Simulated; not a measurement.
# LiMgBN2 (001): surface energy and levels, part 4 of 4

Aim: for LiMgBN2, find the bulk's equilibrium cell, then compute energy, relaxation and work function or band edges of the (001) face.

DFT PBEsol, scalar-relativistic, plane waves, PAW.

## 9. All atoms of the slab relaxed

input.yaml

```yaml
crystal:
  lattice:
    - [3.7791680991, 0.0, 0.0]
    - [0.0, 3.7791680991, 0.0]
    - [0.0, 0.0, 25.5870566249]
  atoms:
    - { symbol: "N", position: [0.5, 0.5, 0.2931169501] }
    - { symbol: Li, position: [0.0, 0.5, 0.3270954628] }
    - { symbol: Mg, position: [0.5, 0.0, 0.3270954628] }
    - { symbol: "N", position: [0.0, 0.0, 0.3610739756] }
    - { symbol: B, position: [0.0, 0.0, 0.4135477314] }
    - { symbol: "N", position: [0.0, 0.0, 0.4660214873] }
    - { symbol: Li, position: [0.5, 0.0, 0.5] }
    - { symbol: Mg, position: [0.0, 0.5, 0.5] }
    - { symbol: "N", position: [0.5, 0.5, 0.5339785127] }
    - { symbol: B, position: [0.5, 0.5, 0.5864522686] }
    - { symbol: "N", position: [0.5, 0.5, 0.6389260244] }
    - { symbol: Li, position: [0.0, 0.5, 0.6729045372] }
    - { symbol: Mg, position: [0.5, 0.0, 0.6729045372] }
    - { symbol: "N", position: [0.0, 0.0, 0.7068830499] }
basis:
  ecutwfc: 420
kpoints:
  mp_grid: { grid: [7, 7, 1] }
hamiltonian:
  xc: pbesol
scf:
  occupations: { method: gaussian, width: 0.05 }
output:
  forces: true
  eigenvalues: true
  write_density: true
  write_potential: true
  elf: true
  volumetric_format: npy
relax:
  adjacent_minimum: "off"
  f_tol: 0.02
  max_steps: 60
efield:
  axis: 3
  dipole_correction: true
  ramp_width: 0.04
```

Started as:

```console
> dft run input.yaml --threads 1 --pin off --max-ram 3072MiB --backend cpu --events-out ev --progress --plain --runs-dir out
```

Log:

```text
Warning: RAYON_NUM_THREADS=1 ignored (pool sized by the plan → 1); use --threads N
Engine: dft, x86_64-unknown-linux-gnu
Pseudopotentials: kind: paw
Pseudopotential: N, paw, valence charge 5, recommended cutoff 420 eV (normal), N.paw
Pseudopotential: Li, paw, valence charge 3, recommended cutoff 420 eV (normal), Li.paw
Pseudopotential: Mg, paw, valence charge 10, recommended cutoff 420 eV (normal), Mg.paw
Pseudopotential: B, paw, valence charge 3, recommended cutoff 420 eV (normal), B.paw
Functional definition: PBEsol
  exchange = pbesol_x
  correlation = pbesol_c
Crystal: 14 atoms, lattice volume = 365.437 Å³
Basis set: ecut = 420 eV, 7133 PW (Γ), exchange–correlation on 54×54×360 points (8 copies of the dense FFT grid, shifted against one another)
Bands: 52, of which v1, the nominal top of the filled ones, is band 38 counted from 1 (37 counted from 0)
Symmetry: 4 space group operations
k-points: 16 of 49
Non-local potential: N, projectors of the file, l = 0: 2, l = 1: 2, l = 2: 1
Non-local potential: Li, projectors of the file, l = 0: 3, l = 1: 2, l = 2: 1
Non-local potential: Mg, projectors of the file, l = 0: 3, l = 1: 2, l = 2: 1
Non-local potential: B, projectors of the file, l = 0: 2, l = 1: 2, l = 2: 1
PAW form: soft (Blöchl's): semilocal exchange-correlation on the pseudo side does not see the compensation charge
PAW frozen core: N, regenerated for the run's functional, and the local potential with it (the file was generated under x = pbe(κ = 0.804, μ = 0.2195149727645171), c = pbe(β = 0.06672455060314922))
PAW frozen core: Mg, regenerated for the run's functional, and the local potential with it (the file was generated under x = pbe(κ = 0.804, μ = 0.2195149727645171), c = pbe(β = 0.06672455060314922))
PAW frozen core: B, regenerated for the run's functional, and the local potential with it (the file was generated under x = pbe(κ = 0.804, μ = 0.2195149727645171), c = pbe(β = 0.06672455060314922))
PAW one-centre angular grid: N, 110 points (default); XC on 64 Gauss nodes
PAW one-centre angular grid: Li, 110 points (default); XC on 64 Gauss nodes
PAW one-centre angular grid: Mg, 110 points (default); XC on 64 Gauss nodes
PAW one-centre angular grid: B, 110 points (default); XC on 64 Gauss nodes
Initial density: superposition of atomic densities (neutral atoms: chi_scale 0, normalization atom), corrected by the library's trained network
Initial wavefunctions: pseudopotential atomic-orbital guess
Functional: x = pbesol(κ = 0.804, μ = 0.12345679012345678), c = pbesol(β = 0.046)
SCF iter   1: F=—  HF=-8925.594647 eV  |F-HF|=—  |Δ(HF+E_count)|=         —  Δρ=7.63e-3  dr2=2.16e-1  ethr=1.77e-3  p=0.000 e·Å  D=1.39e-14 V/Å  ΔV_dip=-0.00 eV  dr2_dipole=5.70e-5  V_vac-E_F(+/−)=6.73/6.73 eV  ⟨swp⟩=8.2  Hψ=3932  notcnv=0  defer=61
efield: sawtooth ramp at fractional position 0.9800 (placed from the atoms, in the widest stretch of the axis that holds none; the zero of the levels goes with the place), width 0.0400; the density the first Hamiltonian is built on has a dipole p = 0.000 e·Å; the dipole correction subtracts the counter field D = 1.39e-14 V/Å, which shifts the + side's vacuum level by -0.00 eV against the − side's; the planar-averaged density in the ramp window peaks in size at 2.6e-5 e/Å³
preconditioner: auto → LDOS  [metal: Δε(μ)=0.026 eV  Ē_g=11.182 eV  σ=0.050 eV  W_gap=0.28  n_scr=60 (ndim 8)  ℏωp=13.0 eV  f_vac=0.503  D(μ)=17.81/eV (n_scr^D=168)  β→1.0]
SCF iter   2: F=—  HF=-8925.549867 eV  |F-HF|=—  |Δ(HF+E_count)|=   4.48e-2  Δρ=4.94e-3  dr2=8.61e-2  ethr=2.88e-4  p=0.000 e·Å  D=8.94e-5 V/Å  ΔV_dip=-0.00 eV  dr2_dipole=2.33e-4  V_vac-E_F(+/−)=6.80/6.81 eV  ⟨swp⟩=3.0  Hψ=1491  notcnv=0  defer=131
SCF iter   3: F=—  HF=-8925.543794 eV  |F-HF|=—  |Δ(HF+E_count)|=   6.07e-3  Δρ=3.41e-3  dr2=4.49e-2  ethr=1.15e-4  p=0.000 e·Å  D=6.21e-5 V/Å  ΔV_dip=-0.00 eV  dr2_dipole=7.60e-6  V_vac-E_F(+/−)=6.84/6.85 eV  ⟨swp⟩=2.0  Hψ=1144  notcnv=0  defer=131
SCF iter   4: F=—  HF=-8925.543292 eV  |F-HF|=—  |Δ(HF+E_count)|=   5.03e-4  Δρ=2.69e-3  dr2=3.06e-2  ethr=5.98e-5  p=0.000 e·Å  D=1.03e-4 V/Å  ΔV_dip=-0.00 eV  dr2_dipole=1.23e-3  V_vac-E_F(+/−)=6.88/6.89 eV  ⟨swp⟩=1.2  Hψ=714  notcnv=0  defer=131
SCF iter   5: F=—  HF=-8925.540491 eV  |F-HF|=—  |Δ(HF+E_count)|=   2.80e-3  Δρ=2.51e-3  dr2=1.96e-2  ethr=4.08e-5  p=0.000 e·Å  D=1.84e-6 V/Å  ΔV_dip=-0.00 eV  dr2_dipole=1.06e-3  V_vac-E_F(+/−)=6.94/6.94 eV  ⟨swp⟩=2.0  Hψ=845  notcnv=0  defer=131
SCF iter   6: F=—  HF=-8925.539534 eV  |F-HF|=—  |Δ(HF+E_count)|=   9.57e-4  Δρ=1.24e-3  dr2=9.42e-3  ethr=2.61e-5  p=0.000 e·Å  D=5.14e-5 V/Å  ΔV_dip=-0.00 eV  dr2_dipole=4.61e-5  V_vac-E_F(+/−)=6.96/6.96 eV  ⟨swp⟩=1.0  Hψ=701  notcnv=0  defer=131
SCF iter   7: F=—  HF=-8925.539185 eV  |F-HF|=—  |Δ(HF+E_count)|=   3.48e-4  Δρ=7.87e-4  dr2=5.08e-3  ethr=1.26e-5  p=0.000 e·Å  D=1.83e-6 V/Å  ΔV_dip=-0.00 eV  dr2_dipole=3.73e-5  V_vac-E_F(+/−)=6.96/6.96 eV  ⟨swp⟩=1.1  Hψ=834  notcnv=0  defer=131
SCF iter   8: F=—  HF=-8925.538733 eV  |F-HF|=—  |Δ(HF+E_count)|=   4.53e-4  Δρ=5.26e-4  dr2=2.19e-3  ethr=6.77e-6  p=-0.000 e·Å  D=-9.54e-6 V/Å  ΔV_dip=0.00 eV  dr2_dipole=6.90e-6  V_vac-E_F(+/−)=6.95/6.95 eV  ⟨swp⟩=2.0  Hψ=817  notcnv=0  defer=131
SCF iter   9: F=—  HF=-8925.538585 eV  |F-HF|=—  |Δ(HF+E_count)|=   1.48e-4  Δρ=2.46e-4  dr2=7.89e-4  ethr=2.92e-6  p=0.000 e·Å  D=7.25e-6 V/Å  ΔV_dip=-0.00 eV  dr2_dipole=1.07e-4  V_vac-E_F(+/−)=6.94/6.94 eV  ⟨swp⟩=1.7  Hψ=753  notcnv=0  defer=131
SCF iter  10: F=—  HF=-8925.538561 eV  |F-HF|=—  |Δ(HF+E_count)|=   2.41e-5  Δρ=3.03e-4  dr2=5.31e-4  ethr=1.05e-6  p=-0.000 e·Å  D=-1.50e-5 V/Å  ΔV_dip=0.00 eV  dr2_dipole=1.57e-4  V_vac-E_F(+/−)=6.93/6.93 eV  ⟨swp⟩=1.9  Hψ=776  notcnv=0  defer=131
SCF iter  11: F=—  HF=-8925.538528 eV  |F-HF|=—  |Δ(HF+E_count)|=   3.37e-5  Δρ=9.39e-5  dr2=5.58e-5  ethr=7.08e-7  p=0.000 e·Å  D=1.03e-5 V/Å  ΔV_dip=-0.00 eV  dr2_dipole=3.91e-7  V_vac-E_F(+/−)=6.93/6.93 eV  ⟨swp⟩=1.4  Hψ=722  notcnv=0  defer=131
SCF iter  12: F=—  HF=-8925.538532 eV  |F-HF|=—  |Δ(HF+E_count)|=   4.74e-6  Δρ=4.76e-5  dr2=1.73e-5  ethr=7.44e-8  p=0.000 e·Å  D=2.76e-7 V/Å  ΔV_dip=-0.00 eV  dr2_dipole=4.80e-6  V_vac-E_F(+/−)=6.93/6.93 eV  ⟨swp⟩=2.0  Hψ=873  notcnv=0  defer=131
SCF iter  13: F=-8925.538534 eV  HF=-8925.538535 eV  |F-HF|=1.04e-6  |Δ(HF+E_count)|=   2.68e-6  Δρ=2.37e-5  dr2=2.67e-6  ethr=1.33e-8  p=0.000 e·Å  D=3.74e-6 V/Å  ΔV_dip=-0.00 eV  dr2_dipole=6.03e-7  V_vac-E_F(+/−)=6.94/6.94 eV  ⟨swp⟩=24.2  Hψ=7824  notcnv=0
SCF 1 converged in 13 iterations: F = -8925.538534 eV  dr2 = 2.67e-6
relax step   1: F+E_penalty+E_count = -8925.53853400 eV  Δ(F+E_penalty+E_count) = +0.000e0 eV  max|allowed force component| = 1.335e0 eV/Å  Δτ_max = 0.0000 Å  (13 SCF iters, dr2 threshold 1.00e-5 eV, accepted)
[... 16 lines left out ...]
relax step   2: F+E_penalty+E_count = -8925.81917021 eV  Δ(F+E_penalty+E_count) = -2.806e-1 eV  max|allowed force component| = 7.743e-1 eV/Å  Δτ_max = 0.1000 Å  (10 SCF iters, dr2 threshold 1.00e-4 eV, accepted)
[... 12 lines left out ...]
relax step   3: F+E_penalty+E_count = -8925.95214077 eV  Δ(F+E_penalty+E_count) = -1.330e-1 eV  max|allowed force component| = 7.477e-2 eV/Å  Δτ_max = 0.1299 Å  (8 SCF iters, dr2 threshold 3.75e-5 eV, accepted)
[... 12 lines left out ...]
relax step   4: F+E_penalty+E_count = -8925.95323137 eV  Δ(F+E_penalty+E_count) = -1.091e-3 eV  max|allowed force component| = 3.115e-2 eV/Å  Δτ_max = 0.0082 Å  (9 SCF iters, accepted)
[... 12 lines left out ...]
relax step   5: F+E_penalty+E_count = -8925.95390970 eV  Δ(F+E_penalty+E_count) = -6.783e-4 eV  max|allowed force component| = 1.595e-2 eV/Å  Δτ_max = 0.0137 Å  (9 SCF iters, accepted)
WARN: The output density's exchange-correlation potential varies sharply where the density is thin. Do not read a vacuum level from v_tot or v_xc, or from such a field of the output density. On a cell that repeats whose density bears no net charge and no dipole along the vacuum's axis use v_es (v_loc + v_h of the components); under efield.dipole_correction with no amplitude use v_es + v_field, which holds any external_charges[].barrier, or the levels of the report's work_function block, which leave it out; under a non-zero efield.amplitude the vacuum is tilted and has no level; on a cell that repeats and bears such a dipole with no correction it is tilted too, and efield.dipole_correction with no amplitude gives each side of its ramp a level where efield: is served; in a cell that repeats whose density bears a net charge (total_charge, or a fill off its count) it is curved and has none; of a slab under crystal.periodic whose density bears no net charge use v_es, which has a level on each side, short of where the two are joined; of another it falls or rises all the way out and has none; of a slab beside external_charges read slab_vacuum_level instead, which it has where they leave it neutral. The grid or the basis barely resolves most such structure, and the values can differ between equally converged runs; as a rule a tighter scf.convergence.dr2_threshold does not remove it. Where the density itself ripples (under the LDA too) a higher basis.ecutwfc lessens it. The files hold the spikes' plane waves up to the density's cutoff. Files: v_tot_of_output_density and the like, and their columns of v_z.tsv (output.write_potential); v_xc_of_output_density and the like, and their columns of v_comp_z.tsv (output.write_potential_components). Measured: with its Gaussian average of σ = 0.25 Å subtracted twice, the exchange-correlation potential is over 0.1 eV at 31 of the grid points where the equally averaged density (valence and model cores) is under 1e-3 e/Å³, and 0.182 eV at the most among them, at an averaged density of 3.5e-7 e/Å³. The input density's (outcome.potential() and, of a run that writes arrays, v_tot and v_xc) is over 0.1 eV, so measured, at 71 points of its own thin density, 0.177 eV at the most. See output.write_potential in the manual, Limitations
SCF converged after 9 iterations
Free energy (F): -8925.953910 eV
Harris-Foulkes:  -8925.953910 eV  (|F-HF|=5.59e-8)
Internal energy: -8925.938059 eV  (E = F + TS)
E sigma→0 (E₀):  -8925.945984 eV
Entropy (-TS):   -0.015851 eV (-1.132 meV/atom)
Fermi energy:    -1.561958 eV
Dipole field:    D = -0.000031 V/Å  (p = -0.000064 e·Å, saw-weighted, corrected)
Work function:   Φ+ = 6.1172 eV   Φ− = 6.1164 eV
Levels:          The Fermi level and band energies are counted from a zero that moves with the ramp; work functions are not
--- Per-component energies (eV) ---
  E_band       = -1761.997012
  E_kinetic    = 1170.901336
  E_local      = -48445.142920  (includes V_loc(G=0)·N_el)
  E_nonlocal   = 492.404455
  E_hartree    = 22964.969361
  E_xc         = -535.768187
  E_vxc        = -680.501650  (∫ρ·V_xc dr)
  E_paw        = -1785.457228  (= ΣΔE_a)
  E_vpaw       = -229.596662  (= ΣTr[D̂ρ^β])
  E_aug_tail   = 0.000605  (compensation charges beyond the density's cutoff)
  E_efield     = 0.000000  (sawtooth field / dipole correction)
  E_vefield    = 0.000000  (∫n·V_field dr)
  E_ewald      = 17211.779918
  E_core_change = 0.374602  (= ΣΔE_core)
  E_smearing   = -0.015851  (= −TS)
  E_closure    = -0.000000  (closes the sum)
  Σ components = -8925.953910   (vs F -8925.953910, Δ=0.00e0)
--- Forces (eV/Å), atoms counted from 1 ---
  atom   1  N      0.00000000     0.00000000     0.00757140
  atom   2  Li     0.00000000     0.00000000    -0.01342615
  atom   3  Mg     0.00000000     0.00000000    -0.00091652
  atom   4  N      0.00000000     0.00000000    -0.00007084
  atom   5  B      0.00000000     0.00000000     0.01509341
  atom   6  N      0.00000000     0.00000000    -0.00323291
  atom   7  Li     0.00000000     0.00000000     0.00032897
  atom   8  Mg     0.00000000     0.00000000     0.00071100
  atom   9  N      0.00000000     0.00000000     0.00110111
  atom  10  B      0.00000000     0.00000000    -0.01594795
  atom  11  N      0.00000000     0.00000000     0.00251904
  atom  12  Li     0.00000000     0.00000000     0.01386396
  atom  13  Mg     0.00000000     0.00000000     0.00164101
  atom  14  N      0.00000000     0.00000000    -0.00922562
  max |Σ_I F_I| component: 9.92e-6 eV/Å
--- Band table (eV; the first three rows and the last of 16) ---
  k-point 0: bands = ["-75.0690", "-73.9271", "-73.9268", "-44.8424", "-43.9824", "-43.9823", "-42.0736", "-41.9927", "-41.9927", "-40.9329", "-40.9326", "-40.8816", "-40.8813", "-40.8284", "-40.8280", "-16.3057", "-16.0070", "-15.6230", "-15.4283", "-13.0984", "-13.0979", "-6.6242", "-5.8538", "-5.3550", "-4.8252", "-4.8131", "-4.8131", "-4.3317", "-4.3317", "-3.2563", "-3.2563", "-2.7071", "-2.7070", "-2.1848", "-2.1696", "-1.6704", "-1.6703", "-1.5167", "-1.5166", "1.1065", "1.6041", "3.4594", "3.4870", "4.6567", "4.7828", "5.0743", "5.0743", "5.1436", "5.1899", "5.7231", "5.7231", "5.9247"]
[... 3 lines left out ...]
--- Relaxed structure (5 steps of the walk, 5 accepted, 0 SCFs on fresh bases) ---
  F+E_penalty+E_count = -8925.95390970 eV   max|allowed force component| = 1.595e-2 eV/Å
  atoms:
    - { symbol: N, position: [0.5, 0.5, 0.3017820721444731] }
    - { symbol: Li, position: [0.0, 0.5, 0.3230593401264815] }
    - { symbol: Mg, position: [0.5, 0.0, 0.3256698696010075] }
    - { symbol: N, position: [0.0, 0.0, 0.3615869194845238] }
    - { symbol: B, position: [0.0, 0.0, 0.4140085030343928] }
    - { symbol: N, position: [0.0, 0.0, 0.46650163379771703] }
    - { symbol: Li, position: [0.5, 0.0, 0.49999678210684884] }
    - { symbol: Mg, position: [0.0, 0.5, 0.49999681192349454] }
    - { symbol: N, position: [0.5, 0.5, 0.5334981591120626] }
    - { symbol: B, position: [0.5, 0.5, 0.5859901797958444] }
    - { symbol: N, position: [0.5, 0.5, 0.6384104892115434] }
    - { symbol: Li, position: [0.0, 0.5, 0.6769369154087292] }
    - { symbol: Mg, position: [0.5, 0.0, 0.6743318225022051] }
    - { symbol: N, position: [0.0, 0.0, 0.6982305017506748] }
```

Wall time 3.2 min (1 thread of an x86-64 CPU, shared host); peak memory 0.74 GiB.

The steps of the relaxation:

| step | energy from step 1 (eV/cell) | largest force component (eV/Å) |
| --- | --- | --- |
| 1 | 0.0000 | 1.3353 |
| 2 | -0.2806 | 0.7743 |
| 3 | -0.4136 | 0.0748 |
| 4 | -0.4147 | 0.0312 |
| 5 | -0.4154 | 0.0159 |

Step 1 is the start.

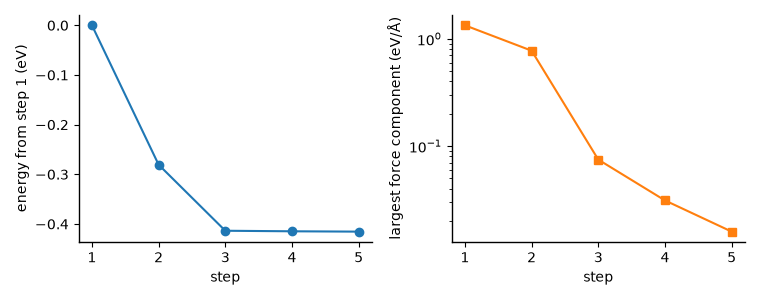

Energy and largest force along the relaxation.

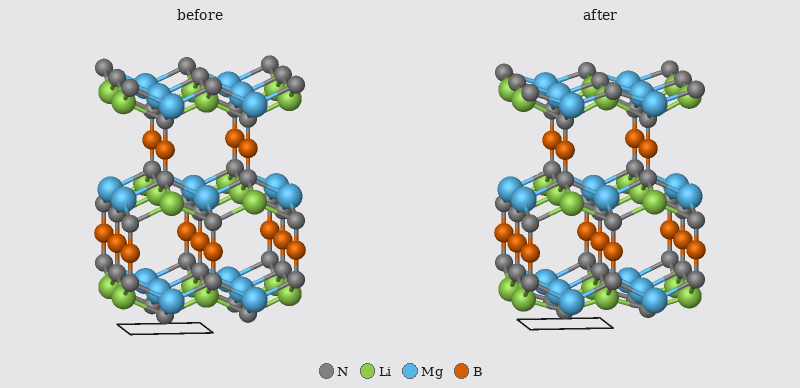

Before and after, at one scale.

From the log: work function 6.12 eV.

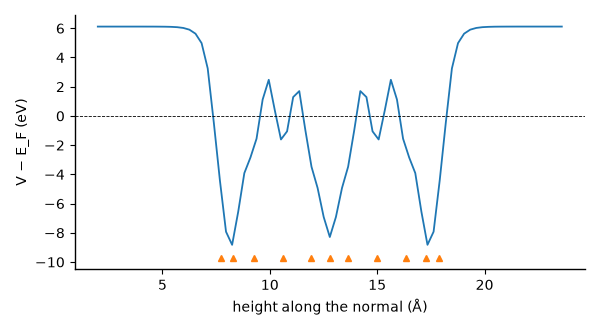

Plane-averaged electrostatic potential energy of an electron across the slab, counted from the Fermi level; triangles mark the atomic planes. The flat parts are the vacuum levels.

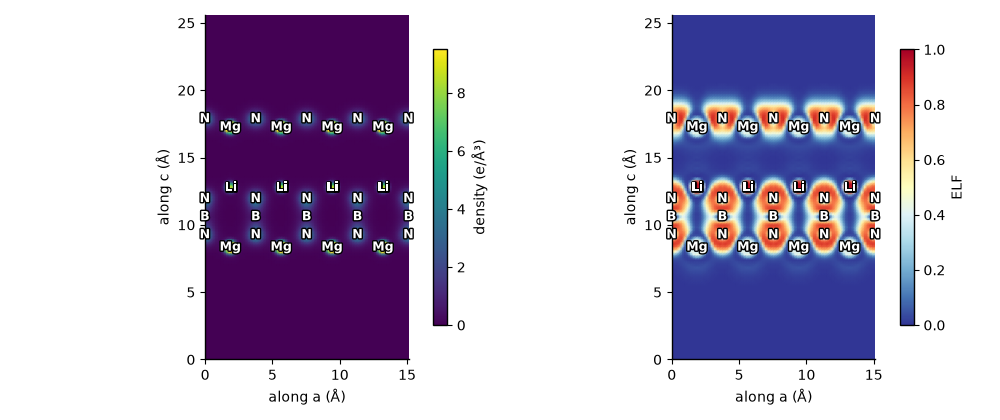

Density (left) and ELF (right) in a lattice plane of the grid's cell (edges 3.78 and 25.59 Å, at 0.000 of the third edge), which holds Mg and N and B and Li. Only atoms in the plane are labelled; the density scale stops at 9.50 e/Å³. Both are smooth fields of the valence electrons: close to the nuclei they are not physical.

The highest ELF values outside the cores: 0.91 on the N–Mg line, 0.8 Å from N; 0.89 beside N, off the lines to its neighbours, 0.7 Å from N; 0.87 on the B–N line, 0.6 Å from B.

## 10. Surface energy and levels of (001)

|  | as cut | relaxed |
| --- | --- | --- |
| gap of the slab on the mesh | none (metal or semimetal) | none (metal or semimetal) |
| work function | 6.94 eV | 6.12 eV |
| bulk valence top under the vacuum level | 7.64 eV | 6.62 eV |
| bulk conduction bottom under the vacuum level | 5.11 eV | 4.08 eV |
| dipole along +c (e·Å/cell) | 0.000 | 0.000 |

The bulk's band edges are placed through the mean potential in the slab's middle.

How the layers moved (bottom to top):

```
plane  atoms  spacing to the next, as cut (Å)  relaxed (Å)  change (%)  rumpling (Å)
    1      N                            0.869        0.578       -33.5         0.000
    2   LiMg                            0.869        0.952        +9.5         0.067
    3      N                            1.343        1.341        -0.1         0.000
    4      B                            1.343        1.343         0.0         0.000
    5      N                            0.869        0.857        -1.4         0.000
    6   LiMg                            0.869        0.857        -1.4         0.000
    7      N                            1.343        1.343         0.0         0.000
    8      B                            1.343        1.341        -0.1         0.000
    9      N                            0.869        0.952        +9.6         0.000
   10   LiMg                            0.869        0.578       -33.5         0.067
   11      N                                                                   0.000
```

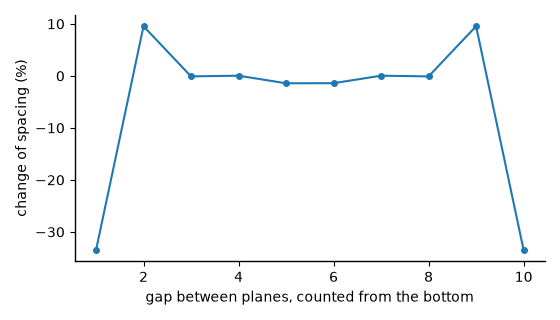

Change of each interlayer spacing on relaxation.

## 11. Results

The summary covers parts 1 to 4. Changes of volume or cell count from the first structure of part 1.

| quantity | value |
| --- | --- |
| bulk: relaxed cell (conventional) | a = 3.779 Å, b = 3.779 Å, c = 8.848 Å, α = 90.00°, β = 90.00°, γ = 90.00° |
| bulk: space group (0.01 Å) | I-4m2 (No. 119) |
| bulk: volume | 12.64 Å³/atom |
| bulk: formation energy (elements from runs with the same settings, not shown) | -0.95 eV/atom |
| slab (001), cut with N on top | not stoichiometric |
| work function, (001), cut with N on top | 6.12 eV |
| bulk valence top under the vacuum level, (001), cut with N on top | 6.62 eV |

The bulk's relaxed volume is 2.5 % smaller than at the start. The outermost spacing of (001) contracts by 33.5 %, and relaxation gains 0.235 J/m² a face. The slab's composition (Li3Mg3B2N6) differs from the bulk's, so its surface energy depends on the chemical potentials and is not given. The bulk has a gap of 2.53 eV, yet the slab is metallic: the cut is polar or leaves open shells, and a real surface would compensate by reconstruction or adsorbates. Spin polarisation is off in the runs that give these values; a magnetic solution could lie lower.
